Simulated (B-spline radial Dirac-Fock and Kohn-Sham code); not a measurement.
# Am⁸³⁺: core levels and X-ray properties

What does theory give for the Am⁸³⁺ ion? The session works out its X-ray form factor and Compton profile, the binding energy of each subshell and how cheaper methods do for the levels.

The numbers are computed with B-spline radial Dirac-Fock and Kohn-Sham code (version 2): a free atom or ion on a radial basis; each step names its model.

### 1 What is computed

The Am⁸³⁺ ion in the configuration [Ne] 3s2.

- nuclear charge: 95
- electrons: 12
- mass number: 243
- nuclear rms radius: 5.9048 fm

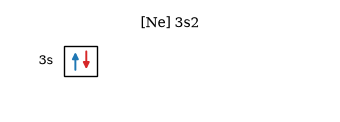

The shells outside the core; arrows follow Hund's rule for the drawing alone (heavy ions are jj-coupled), while the calculation averages over the configuration.

### 2 Form factor and Compton profile

Model: Dirac-Fock average of configuration, finite nucleus; form factor of the spherical density, Waller-Hartree incoherent function, impulse-approximation Compton profiles.

Settings, as recorded:

```ini
task = scatter
Z = 95
charge = 83
configuration = 1s2 2s2 2p6 3s2
mass_number = 243
rms_radius = 5.9048  # fm
s = [0.0, 0.04, 0.05, 0.06, 0.08, 0.09, 0.12, 0.14, 0.18, 0.22, 0.27, 0.33, 0.4, 0.49, 0.61, 0.75, 0.92, 1.13, 1.39, 1.7, 2.09, 2.57, 3.17]  # 1/A
pz = [0, 0.1, 0.14, 0.21, 0.29, 0.42, 0.6, 0.86, 1.2, 1.8, 2.5, 3.6, 5.2, 7.4, 11.0, 15.0, 22.0, 31.0, 45.0, 64.0, 92.0]  # a.u.
photon_energy = [1000, 5000, 8047.8, 10000, 20000, 50000, 100000, 500000]  # eV
```

From the run's result record (rounded, not every field):

```text
status: converged
form_factor [e]: [12.0, 11.999, 11.999, 11.998, 11.997, 11.996, 11.993, 11.991, 11.985, 11.977, 11.965, 11.948, 11.924, 11.887, 11.825, 11.738, 11.611, 11.424, 11.152, 10.78, 10.261, 9.5808, 8.7283]
incoherent: [7.0721e-11, 0.0012514, 0.0019552, 0.0028151, 0.0050033, 0.0063311, 0.011248, 0.015302, 0.025261, 0.037674, 0.056601, 0.08424, 0.12312, 0.18326, 0.28024, 0.41562, 0.60811, 0.88013, 1.2531, 1.723, 2.3115, 2.9846, 3.7247]
compton_total [1/a.u.]: [0.24472, 0.2447, 0.24469, 0.24465, 0.2446, 0.24447, 0.24422, 0.2437, 0.24274, 0.24032, 0.23639, 0.22812, 0.21271, 0.18878, 0.15394, 0.12884, 0.10137, 0.067476, 0.032329, 0.01431, 0.0058661]
shells: ["1s1/2", "2s1/2", "2p1/2", "2p3/2", "3s1/2"]
occupation: [2.0, 2.0, 2.0, 4.0, 2.0]
mean_momentum [a.u.]: [118.69, 42.836, 55.083, 43.646, 23.183]
r2 [bohr^2]: 0.064686
r_inverse [1/bohr]: 515.69
r1 [bohr]: 0.69053
coherent [b]: [95.771, 95.181, 94.222, 93.39, 86.932, 60.275, 31.773, 2.7103]
incoherent_cross_section [b]: [0.0016827, 0.040712, 0.10191, 0.1533, 0.51397, 1.5921, 2.5918, 2.9773]
```

Form factor and incoherent function, every second point:

```
s (1/Å)  f (e)  f / N      S(s)
      0  12.00  1.000         0
 0.0500  12.00  1.000  0.001955
 0.0800  12.00  1.000  0.005003
  0.120  11.99  0.999   0.01125
  0.180  11.98  0.999   0.02526
  0.270  11.97  0.997   0.05660
  0.400  11.92  0.994    0.1231
  0.610  11.83  0.985    0.2802
  0.920  11.61  0.968    0.6081
   1.39  11.15  0.929     1.253
   2.09  10.26  0.855     2.311
   3.17  8.728  0.727     3.725
```

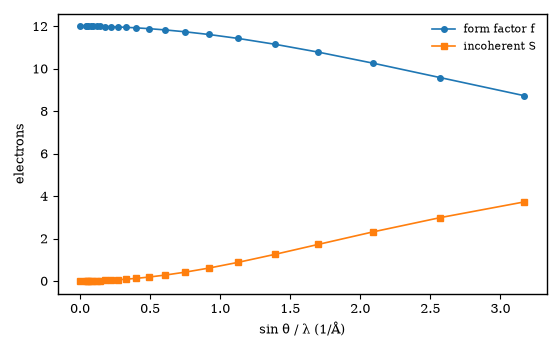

Form factor and incoherent scattering function.

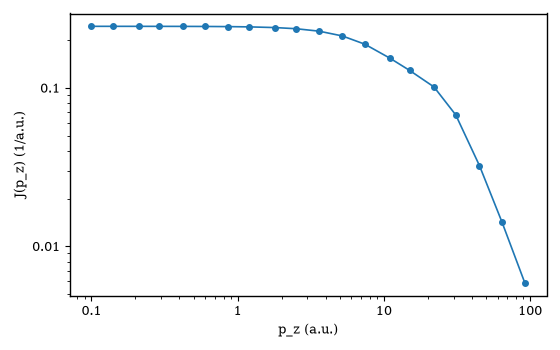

Compton profile, summed over all shells.

### 3 Binding energies

Model: Dirac-Fock average of configuration, Delta-SCF, finite nucleus, first-order Breit with its frequency dependence, self-energy and vacuum polarisation.

Settings, as recorded:

```ini
task = binding
```

From the run's result record (rounded, not every field):

```text
status: converged
shells: ["K", "L1", "L2", "L3", "M1"]
total_energy_parts [Ha]: [-20559.8171, 34.4825934, -2.9098674, -0.906782584, 38.0398027, -9.55743097]
koopmans [eV]: [134470.0, 32074.6, 31319.7, 26692.7, 13032.8]
dirac_coulomb [eV]: [134438.0, 32070.1, 31312.3, 26688.3, 13032.5]
gaunt [eV]: [-565.93, -67.8039, -115.674, -68.8765, -18.4247]
retardation [eV]: [36.8284, 5.73341, 9.74218, 10.2291, 2.33639]
breit_frequency [eV]: [11.8442, -0.991248, -0.732546, 6.63148, -0.263762]
self_energy [eV]: [-390.941, -67.4556, -7.78075, -7.06089, -18.4952]
vacuum_polarisation [eV]: [102.189, 17.0057, 2.3393, -0.40311, 4.6387]
binding [eV]: [133632.0, 31956.6, 31200.2, 26628.8, 13002.3]
mean_radius [bohr]: [0.0130032, 0.0530629, 0.0428055, 0.0530149, 0.130365]
```

total_energy_parts: Dirac-Coulomb, Gaunt, retardation, frequency dependence, self-energy, vacuum polarisation. 

Each level as Koopmans' value plus corrections (eV):

```
level        -ε  relaxation    Breit      QED   binding
   1s  134470.0      -32.06  -517.26  -288.75  133631.9
   2s   32074.6       -4.52   -63.06   -50.45   31956.6
2p1/2   31319.7       -7.42  -106.66    -5.44   31200.2
2p3/2   26692.7       -4.48   -52.02    -7.46   26628.8
   3s   13032.8       -0.30   -16.35   -13.86   13002.3
```

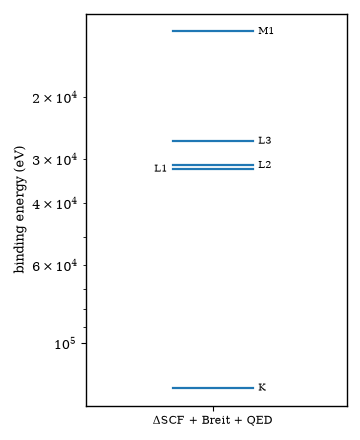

The levels on a logarithmic scale.

### 4 The levels by Dirac LDA

Model: Dirac-Kohn-Sham LDA (Slater exchange, VWN correlation), finite nucleus, spherical and without spin polarisation.

Recorded inputs:

```ini
task = binding-ladder
method = lda,vwn
relativity = dirac
```

From the run's result record (rounded, not every field):

```text
status: converged
shells: ["K", "L1", "L2", "L3", "M1"]
minus_eigenvalue [eV]: [133558.0, 31740.7, 31086.5, 26467.5, 12964.7]
delta_scf [eV]: [134446.0, 31960.4, 31361.4, 26688.4, 13051.0]
total_energy [Ha]: -20551.5208
dirac_fock_binding [eV]: [133632.0, 31956.6, 31200.2, 26628.8, 13002.3]
```

Against the Dirac-Fock value with Breit and QED (eV):

```
level        -ε    miss      ΔSCF    miss  Dirac-Fock
    K  133558.4   -73.5  134445.5  +813.6    133631.9
   L1   31740.7  -215.9   31960.4    +3.8     31956.6
   L2   31086.5  -113.7   31361.4  +161.2     31200.2
   L3   26467.5  -161.3   26688.4   +59.6     26628.8
   M1   12964.7   -37.6   13051.0   +48.7     13002.3
```

### 5 non-relativistic HF, for comparison

Model: non-relativistic Hartree-Fock, average of configuration, point nucleus.

The run's settings:

```ini
task = binding-ladder
method = hf
relativity = nr
```

From the run's result record (rounded, not every field):

```text
status: converged
shells: ["1s", "2s", "2p", "3s"]
minus_eigenvalue [eV]: [116228.0, 26699.8, 26178.0, 11320.4]
delta_scf [eV]: [116207.0, 26696.9, 26173.9, 11320.2]
total_energy [Ha]: -18070.2342
```

Beside the Dirac-Fock ΔSCF result with Breit and QED, in eV:

```
level        -ε      miss      ΔSCF      miss  Dirac-Fock
   1s  116227.6  -17404.3  116207.3  -17424.6    133631.9
   2s   26699.8   -5256.8   26696.9   -5259.7     31956.6
   2p   26178.0   -1974.6   26173.9   -1978.7     28152.6
   3s   11320.4   -1681.9   11320.2   -1682.1     13002.3
```

Spin-orbit partners are averaged with weights 2j + 1.

### 6 Cost and miss by method

| method | level | eigenvalue miss (%) | ΔSCF miss (%) | time |
| --- | --- | --- | --- | --- |
| Dirac LDA | K | -0.05 | +0.61 | 0.49 s |
| non-relativistic HF | 1s | -13.02 | -13.04 | 0.07 s |
| Dirac-Fock + Breit + QED | all | - | reference | 0.73 s |

Times cover the ground state and all hole states of a step, on one thread of a shared host; states solved in an earlier step are reused, and a first call can include compiling.

### 7 Outcome

```
                                  quantity                   value
          rms radius of the electron cloud             0.0734 bohr
                   Compton profile at zero           0.2447 1/a.u.
              deepest level listed, K (1s)             133631.9 eV
                      least bound, M1 (3s)              13002.3 eV
     ionisation energy, NIST (theoretical)              13000.0 eV
           Dirac LDA, K: eigenvalue / ΔSCF  133558.4 / 134445.5 eV
non-relativistic HF, 1s: eigenvalue / ΔSCF  116227.6 / 116207.3 eV
```

In words: The cloud is so compact that f stays above half of 12 out to s = 3.17 1/Å. Incoherent scattering outweighs coherent from 500 keV on, among the energies asked. The K (1s) level lies 32.1 eV under Koopmans' value by relaxation alone; Breit gives -517.26 and QED -288.75 eV. NIST's ionisation energy differs by -2.31 eV from the least binding energy, within its stated uncertainty. Dirac LDA misses the K level by -0.1 % with its eigenvalue and by +0.6 % with ΔSCF. Breit and QED terms, which only the reference holds, shift this level by tenths of a per cent, so the eigenvalue's nearness can be cancellation. Non-relativistic HF misses the 1s level by -13.0 % with its eigenvalue and by -13.0 % with ΔSCF, as relativity is missing. The Hartree-Fock and Dirac-Fock values hold no electron correlation.
